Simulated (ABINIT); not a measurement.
# NaCl (Fm-3m): G0W0 in ABINIT against the wavefunction cutoff in GW

Aim: move the wavefunction cutoff in GW of a G0W0 run on NaCl (Fm-3m) over a wide range.

Method: PBE and many-body steps on it, plane waves, in ABINIT 10.8.3.

The database entry behind the starting cell differs from later determinations by our own check (an axis about 0.4 % short against later determinations), so it need not match the best structure at ambient conditions.

**1. The structure**

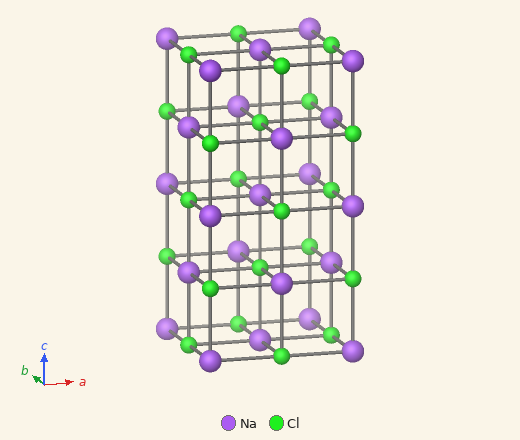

Start, viewed slightly off an axis; sodium purple, chlorine green. 1×1×2 cells are drawn. This picture shows the conventional cell, with its axes. Some periodic images of atoms are drawn too.

Structure file:

```cif
data_structure
_symmetry_space_group_name_H-M 'P 1'
_symmetry_Int_Tables_number 1
_cell_length_a 3.9739
_cell_length_b 3.9739
_cell_length_c 3.9739
_cell_angle_alpha 60.000
_cell_angle_beta 60.000
_cell_angle_gamma 60.000
_cell_volume 44.38
loop_
_atom_site_label
_atom_site_type_symbol
_atom_site_fract_x
_atom_site_fract_y
_atom_site_fract_z
_atom_site_occupancy
Na1 Na 0.00000 0.00000 0.00000 1
Cl2 Cl 0.50000 0.50000 0.50000 1
```

The cell and positions come from the Crystallography Open Database and are kept as given unless a step says otherwise.

**2. Screening, 4×4×4 mesh, 26 bands, screening to 106.1 eV**

This step: ABINIT 10.8.3; RPA screening on PBE, plane waves, norm-conserving pseudopotentials.

The RPA dielectric matrix is built and inverted for each q.

Input file run.abi:

```
acell 3*1.0 Angstrom
rprim 
  0.000000000000 2.810000000000 2.810000000000
  2.810000000000 0.000000000000 2.810000000000
  2.810000000000 2.810000000000 0.000000000000
ntypat 2
znucl 11 17
natom 2
typat 1 2
xred 
  0.000000000000 0.000000000000 0.000000000000
  0.500000000000 0.500000000000 0.500000000000
pp_dirpath "pseudos"
pseudos "Na.upf, Cl.upf"
ecut 38
ngkpt 4 4 4
nshiftk 1
shiftk 0 0 0
kptopt 1
chksymbreak 0
istwfk *1
occopt 1
irdwfk 1
optdriver 3
nband 26
ecuteps 3.9
inclvkb 2
awtr 1
symchi 1
ecutwfn 11.4
indata_prefix "in"
outdata_prefix "out"
tmpdata_prefix "tmp"
```

On the command line:

```
$ OMP_NUM_THREADS=1 mpirun -n 4 abinit run.abi > log
```

The log of the run:

```text
.Version 10.8.3 of ABINIT. v10.8.2 released Aug 2026.

 Symmetries : space group Fm -3 m (#225); Bravais cF (face-center cubic)
[... echo of the input left out ...]
== DATASET  1 ==================================================================
-   mpi_nproc: 4, omp_nthreads: 1 (-1 if OMP is not activated)

--- !DatasetInfo
iteration_state: {dtset: 1, }
dimensions: {natom: 2, nkpt: 8, mband: 26, nsppol: 1, nspinor: 1, nspden: 1, mpw: 568, }
cutoff_energies: {ecut:  11.4, pawecutdg:  -1.0, }
electrons: {nelect:   1.60000000E+01, charge:   0.00000000E+00, occopt:   1.00000000E+00, tsmear:   1.00000000E-02, }

 SCREENING: Calculation of the susceptibility and dielectric matrices

 Based on a program developped by R.W. Godby, V. Olevano, G. Onida, and L. Reining.
 Incorporated in ABINIT by V. Olevano, G.-M. Rignanese, and M. Torrent.
.Using double precision arithmetic ; gwpc =  8

[... cell and pseudopotentials left out ...]
--------------------------------------------------------------------------------

 ==== K-mesh for the wavefunctions ====
 Number of points in the irreducible wedge :     8
[... list of points left out ...]
 Together with 48 symmetry operations and time-reversal symmetry
 yields    64 points in the full Brillouin Zone.

 ==== Q-mesh for the screening function ====
 Number of points in the irreducible wedge :     8
[... list of points left out ...]
 Together with 48 symmetry operations and time-reversal symmetry
 yields    64 points in the full Brillouin Zone.

 setmesh: FFT mesh size selected  =    18x   18x   18
          total number of points  =         5832

 vcoul_init : cutoff-mode = AUXILIARY_FUNCTION
 q-points for optical limit:   1
     1)      0.000010    0.000020    0.000030

- screening: taking advantage of time-reversal symmetry
- Maximum band index for partially occupied states nbvw = 8
- Remaining bands to be divided among processors   nbcw = 18
- Number of bands treated by each node ~4

 Number of electrons calculated from density =   15.6943; Expected =   16.0000
 average of density, n =  0.052408
 r_s =    1.6577
 omega_plasma =   22.0828 [eV]

 calculating chi0 at frequencies [eV] :
  1    0.000000E+00    0.000000E+00
  2    0.000000E+00    2.208279E+01

--------------------------------------------------------------------------------
  q-point number  1        q = ( 0.000000, 0.000000, 0.000000) [r.l.u.]
--------------------------------------------------------------------------------
[... chi0 elements left out ...]
 For q-point:  0.000010 0.000020 0.000030
  dielectric constant =   2.3699
  dielectric constant without local fields =   2.7961

  Average fulfillment of the sum rule on Im[epsilon] for q-point    1 :     25.89  [%]
[... wings left out ...]
  q-point number  2        q = ( 0.250000, 0.000000, 0.000000) [r.l.u.]
--------------------------------------------------------------------------------
[... chi0 elements left out ...]
  Average fulfillment of the sum rule on Im[epsilon] for q-point    2 :     43.38  [%]

 [... 6 further q-points ...]
```

Run time: 7.5 s. Hardware: 4 MPI ranks of Arm Neoverse N1, shared host; peak memory 0.27 GiB.

This step gave:

- ε∞ with local fields, on this mesh, along the program's q direction: 2.370
- the same without local fields: 2.796
- plasma frequency: 22.08 eV
- plane waves in the screening matrix: 113

Local fields lower ε∞ by 15 %. On a Γ-centred mesh this coarse the value itself is usually too large, while a short band sum pulls it down.

**3. 11.4 Ha**

This step: G0W0 on PBE, plane waves, norm-conserving pseudopotentials.

Changes to run.abi since step 2:

```diff
@@ -23,8 +23,15 @@
 irdwfk 1
-optdriver 3
+optdriver 4
 nband 26
+gwcalctyp 0
+ecutsigx 11.4
+symsigma 1
+nkptgw 1
+kptgw 
+  0.0000000000 0.0000000000 0.0000000000
+bdgw 
+  6 12
 ecuteps 3.9
-inclvkb 2
-awtr 1
-symchi 1
+irdscr 1
+ppmodel 1
 ecutwfn 11.4
```

The log of the run:

```text
.Version 10.8.3 of ABINIT. v10.8.2 released Aug 2026.

 Symmetries : space group Fm -3 m (#225); Bravais cF (face-center cubic)
[... echo of the input left out ...]
== DATASET  1 ==================================================================
-   mpi_nproc: 4, omp_nthreads: 1 (-1 if OMP is not activated)

--- !DatasetInfo
iteration_state: {dtset: 1, }
dimensions: {natom: 2, nkpt: 8, mband: 26, nsppol: 1, nspinor: 1, nspden: 1, mpw: 568, }
cutoff_energies: {ecut:  11.4, pawecutdg:  -1.0, }
electrons: {nelect:   1.60000000E+01, charge:   0.00000000E+00, occopt:   1.00000000E+00, tsmear:   1.00000000E-02, }

 SIGMA: Calculation of the GW corrections

 Based on a program developped by R.W. Godby, V. Olevano, G. Onida, and L. Reining.
 Incorporated in ABINIT by V. Olevano, G.-M. Rignanese, and M. Torrent.
.Using double precision arithmetic ; gwpc =  8

[... cell and pseudopotentials left out ...]
--------------------------------------------------------------------------------

 ==== K-mesh for the wavefunctions ====
 Number of points in the irreducible wedge :     8
[... list of points left out ...]
 Together with 48 symmetry operations and time-reversal symmetry
 yields    64 points in the full Brillouin Zone.

 ==== Q-mesh for screening function ====
 Number of points in the irreducible wedge :     8
[... list of points left out ...]
 Together with 48 symmetry operations and time-reversal symmetry
 yields    64 points in the full Brillouin Zone.

 vcoul_init : cutoff-mode = AUXILIARY_FUNCTION
 q-points for optical limit:   1
     1)      0.000010    0.000020    0.000030
 setmesh: FFT mesh size selected  =    24x   24x   24
          total number of points  =        13824

 Number of electrons calculated from density =   15.6943; Expected =   16.0000
 average of density, n =  0.052408
 r_s =    1.6577
 omega_plasma =   22.0828 [eV]

 === KS Band Gaps ===
  >>>> For spin  1
   Minimum direct gap =   5.1497 [eV], located at k-point      :   0.0000  0.0000  0.0000
   Fundamental gap    =   5.1497 [eV], Top of valence bands at :   0.0000  0.0000  0.0000
                                       Bottom of conduction at :   0.0000  0.0000  0.0000
 SIGMA fundamental parameters:
 PLASMON POLE MODEL  1
 number of plane-waves for SigmaX                  537
 number of plane-waves for SigmaC and W            113
 number of plane-waves for wavefunctions           537
 number of bands                                    26
 number of independent spin polarizations            1
 number of spinorial components                      1
 number of k-points in IBZ                           8
 number of q-points in IBZ                           8
 number of symmetry operations                      48
 number of k-points in BZ                           64
 number of q-points in BZ                           64
 number of frequencies for dSigma/dE                 9
 frequency step for dSigma/dE [eV]                0.25
 number of omega for Sigma on real axis              0
 max omega for Sigma on real axis  [eV]           0.00
 zcut for avoiding poles [eV]                     0.10

 EPSILON^-1 parameters (SCR file):
 dimension of the eps^-1 matrix on file            113
 dimension of the eps^-1 matrix used               113
 number of plane-waves for wavefunctions           537
 number of bands                                    26
 number of q-points in IBZ                           8
 number of frequencies                               2
 number of real frequencies                          1
 number of imag frequencies                          1

 matrix elements of self-energy operator (all in [eV])

 Perturbative Calculation

--- !SelfEnergy_ee
iteration_state: {dtset: 1, }
kpoint     : [   0.000,    0.000,    0.000, ]
spin       : 1
KS_gap     :    5.150
QP_gap     :    8.109
Delta_QP_KS:    2.959
data: !SigmaeeData |
     Band     E0 <VxcDFT>   SigX SigC(E0)      Z dSigC/dE  Sig(E)    E-E0       E
        6  -0.539 -14.463 -18.872   2.576   0.815  -0.227 -15.957  -1.494  -2.033
        7  -0.539 -14.463 -18.872   2.576   0.815  -0.227 -15.957  -1.494  -2.033
        8  -0.539 -14.463 -18.872   2.576   0.815  -0.227 -15.957  -1.494  -2.033
        9   4.611  -8.217  -3.957  -2.574   0.869  -0.151  -6.752   1.465   6.076
       10  10.523  -8.456  -3.598  -2.523   0.865  -0.156  -6.436   2.019  12.543
       11  10.523  -8.456  -3.598  -2.523   0.865  -0.156  -6.436   2.019  12.543
       12  10.523  -8.456  -3.598  -2.523   0.865  -0.156  -6.436   2.019  12.543

== END DATASET(S) ==============================================================
================================================================================

 -outvars: echo values of variables after computation  --------
           etotal      0.0000000000E+00
            nband          26
             nkpt           8
          spgroup         225
 [... the other variables as echoed above ...]

 Calculation completed.
```

It took 4 s on 4 MPI ranks; peak memory 0.3 GiB.

This step gave:

```
G0W0 gap on the points computed              : 8.109 eV
starting gap on the mesh                     : 5.150 eV
k of the valence top                         : 0, 0, 0
k of the conduction bottom                   : 0, 0, 0
Z at the valence top                         : 0.815
Z at the conduction bottom                   : 0.869
least direct G0W0 gap on the computed points : 8.109 eV
```

**4. Screening, 4×4×4 mesh, 26 bands, screening to 106.1 eV**

This step: RPA screening on PBE, plane waves, norm-conserving pseudopotentials.

Changes to run.abi since step 3:

```diff
@@ -23,16 +23,9 @@
 irdwfk 1
-optdriver 4
+optdriver 3
 nband 26
-gwcalctyp 0
-ecutsigx 11.4
-symsigma 1
-nkptgw 1
-kptgw 
-  0.0000000000 0.0000000000 0.0000000000
-bdgw 
-  6 12
 ecuteps 3.9
-irdscr 1
-ppmodel 1
-ecutwfn 11.4
+inclvkb 2
+awtr 1
+symchi 1
+ecutwfn 19
 indata_prefix "in"
```

The log of the run:

```text
.Version 10.8.3 of ABINIT. v10.8.2 released Aug 2026.

 Symmetries : space group Fm -3 m (#225); Bravais cF (face-center cubic)
[... echo of the input left out ...]
== DATASET  1 ==================================================================
-   mpi_nproc: 4, omp_nthreads: 1 (-1 if OMP is not activated)

--- !DatasetInfo
iteration_state: {dtset: 1, }
dimensions: {natom: 2, nkpt: 8, mband: 26, nsppol: 1, nspinor: 1, nspden: 1, mpw: 1243, }
cutoff_energies: {ecut:  19.0, pawecutdg:  -1.0, }
electrons: {nelect:   1.60000000E+01, charge:   0.00000000E+00, occopt:   1.00000000E+00, tsmear:   1.00000000E-02, }

 SCREENING: Calculation of the susceptibility and dielectric matrices

 Based on a program developped by R.W. Godby, V. Olevano, G. Onida, and L. Reining.
 Incorporated in ABINIT by V. Olevano, G.-M. Rignanese, and M. Torrent.
.Using double precision arithmetic ; gwpc =  8

[... cell and pseudopotentials left out ...]
--------------------------------------------------------------------------------

 ==== K-mesh for the wavefunctions ====
 Number of points in the irreducible wedge :     8
[... list of points left out ...]
 Together with 48 symmetry operations and time-reversal symmetry
 yields    64 points in the full Brillouin Zone.

 ==== Q-mesh for the screening function ====
 Number of points in the irreducible wedge :     8
[... list of points left out ...]
 Together with 48 symmetry operations and time-reversal symmetry
 yields    64 points in the full Brillouin Zone.

 setmesh: FFT mesh size selected  =    24x   24x   24
          total number of points  =        13824

 vcoul_init : cutoff-mode = AUXILIARY_FUNCTION
 q-points for optical limit:   1
     1)      0.000010    0.000020    0.000030

- screening: taking advantage of time-reversal symmetry
- Maximum band index for partially occupied states nbvw = 8
- Remaining bands to be divided among processors   nbcw = 18
- Number of bands treated by each node ~4

 Number of electrons calculated from density =   15.9693; Expected =   16.0000
 average of density, n =  0.053326
 r_s =    1.6481
 omega_plasma =   22.2754 [eV]

 calculating chi0 at frequencies [eV] :
  1    0.000000E+00    0.000000E+00
  2    0.000000E+00    2.227543E+01

--------------------------------------------------------------------------------
  q-point number  1        q = ( 0.000000, 0.000000, 0.000000) [r.l.u.]
--------------------------------------------------------------------------------
[... chi0 elements left out ...]
 For q-point:  0.000010 0.000020 0.000030
  dielectric constant =   2.3564
  dielectric constant without local fields =   2.7747

  Average fulfillment of the sum rule on Im[epsilon] for q-point    1 :     25.91  [%]
[... wings left out ...]
  q-point number  2        q = ( 0.250000, 0.000000, 0.000000) [r.l.u.]
--------------------------------------------------------------------------------
[... chi0 elements left out ...]
  Average fulfillment of the sum rule on Im[epsilon] for q-point    2 :     42.36  [%]

 [... 6 further q-points ...]
```

Run time: 9.8 s. Hardware: 4 MPI ranks; peak memory 0.36 GiB; 30 s of CPU time.

This step gave:

* ε∞ with local fields, on this mesh, along the program's q direction: 2.356
* the same without local fields: 2.775
* plasma frequency: 22.28 eV
* plane waves in the screening matrix: 113

**5. 19 Ha**

The self-energy is evaluated for the states that the input lists, and the levels follow from it, in one-shot runs by the linearised quasiparticle equation.

This step: G0W0 on PBE, plane waves, norm-conserving pseudopotentials.

Changes to run.abi since step 4:

```diff
@@ -23,8 +23,15 @@
 irdwfk 1
-optdriver 3
+optdriver 4
 nband 26
+gwcalctyp 0
+ecutsigx 19
+symsigma 1
+nkptgw 1
+kptgw 
+  0.0000000000 0.0000000000 0.0000000000
+bdgw 
+  6 12
 ecuteps 3.9
-inclvkb 2
-awtr 1
-symchi 1
+irdscr 1
+ppmodel 1
 ecutwfn 19
```

The log of the run:

```text
.Version 10.8.3 of ABINIT. v10.8.2 released Aug 2026.

 Symmetries : space group Fm -3 m (#225); Bravais cF (face-center cubic)
[... echo of the input left out ...]
== DATASET  1 ==================================================================
-   mpi_nproc: 4, omp_nthreads: 1 (-1 if OMP is not activated)

--- !DatasetInfo
iteration_state: {dtset: 1, }
dimensions: {natom: 2, nkpt: 8, mband: 26, nsppol: 1, nspinor: 1, nspden: 1, mpw: 1243, }
cutoff_energies: {ecut:  19.0, pawecutdg:  -1.0, }
electrons: {nelect:   1.60000000E+01, charge:   0.00000000E+00, occopt:   1.00000000E+00, tsmear:   1.00000000E-02, }

 SIGMA: Calculation of the GW corrections

 Based on a program developped by R.W. Godby, V. Olevano, G. Onida, and L. Reining.
 Incorporated in ABINIT by V. Olevano, G.-M. Rignanese, and M. Torrent.
.Using double precision arithmetic ; gwpc =  8

[... cell and pseudopotentials left out ...]
--------------------------------------------------------------------------------

 ==== K-mesh for the wavefunctions ====
 Number of points in the irreducible wedge :     8
[... list of points left out ...]
 Together with 48 symmetry operations and time-reversal symmetry
 yields    64 points in the full Brillouin Zone.

 ==== Q-mesh for screening function ====
 Number of points in the irreducible wedge :     8
[... list of points left out ...]
 Together with 48 symmetry operations and time-reversal symmetry
 yields    64 points in the full Brillouin Zone.

 vcoul_init : cutoff-mode = AUXILIARY_FUNCTION
 q-points for optical limit:   1
     1)      0.000010    0.000020    0.000030
 setmesh: FFT mesh size selected  =    30x   30x   30
          total number of points  =        27000

 Number of electrons calculated from density =   15.9693; Expected =   16.0000
[...]
number of q-points in BZ                           64
 number of frequencies for dSigma/dE                 9
 frequency step for dSigma/dE [eV]                0.25
 number of omega for Sigma on real axis              0
 max omega for Sigma on real axis  [eV]           0.00
 zcut for avoiding poles [eV]                     0.10

 EPSILON^-1 parameters (SCR file):
 dimension of the eps^-1 matrix on file            113
 dimension of the eps^-1 matrix used               113
 number of plane-waves for wavefunctions          1243
 number of bands                                    26
 number of q-points in IBZ                           8
 number of frequencies                               2
 number of real frequencies                          1
 number of imag frequencies                          1

 matrix elements of self-energy operator (all in [eV])

 Perturbative Calculation

--- !SelfEnergy_ee
iteration_state: {dtset: 1, }
kpoint     : [   0.000,    0.000,    0.000, ]
spin       : 1
KS_gap     :    5.150
QP_gap     :    7.952
Delta_QP_KS:    2.803
data: !SigmaeeData |
     Band     E0 <VxcDFT>   SigX SigC(E0)      Z dSigC/dE  Sig(E)    E-E0       E
        6  -0.539 -14.489 -18.919   2.571   0.814  -0.228 -16.003  -1.514  -2.053
        7  -0.539 -14.489 -18.919   2.571   0.814  -0.228 -16.003  -1.514  -2.053
        8  -0.539 -14.489 -18.919   2.571   0.814  -0.228 -16.003  -1.514  -2.053
        9   4.611  -8.187  -4.128  -2.575   0.869  -0.151  -6.898   1.289   5.900
       10  10.523  -8.398  -3.599  -2.541   0.866  -0.154  -6.441   1.957  12.480
       11  10.523  -8.398  -3.599  -2.541   0.866  -0.154  -6.441   1.957  12.480
       12  10.523  -8.398  -3.599  -2.541   0.866  -0.154  -6.441   1.957  12.480

== END DATASET(S) ==============================================================
================================================================================

 -outvars: echo values of variables after computation  --------
           etotal      0.0000000000E+00
            nband          26
             nkpt           8
          spgroup         225
 [... the other variables as echoed above ...]

 Calculation completed.
```

It took 5.1 s on 4 MPI ranks; peak memory 0.21 GiB; 12 s of CPU time.

Numbers from this step:

```
G0W0 gap on the points computed              : 7.953 eV
starting gap on the mesh                     : 5.150 eV
k of the valence top                         : 0, 0, 0
k of the conduction bottom                   : 0, 0, 0
Z at the valence top                         : 0.814
Z at the conduction bottom                   : 0.869
least direct G0W0 gap on the computed points : 7.953 eV
```

The gap on the mesh goes from 5.15 eV to 7.95 eV, a correction of +2.80 eV.

[end of part 1 of 2]

[Paths, hosts, dates, memory and timing lines, banners, echoed tables and standing remarks are left out of the program output.]

[Logs are printed without paths, hosts, clocks, repeated set-up lines and the standing remarks that a program may print on its own settings, such as how far it seeks lower states.]

[Runs of the session that timed out or met a known fault of the program may be left out.]

[Hosts, paths, dates, database ids (printed as entryN), source tags and the programs' standing remarks are cut or masked in the printed files.]

[G0W0 gaps are taken among the corrected bands and points alone; a level outside them can change the order at an edge.]

[Where the unnamed code stands beside ABINIT at settings called matched, ABINIT's density can come from a denser mesh and the files from another edition; pairs whose starting gaps differed by over 0.03 eV were left out, so agreement reads better than it is.]
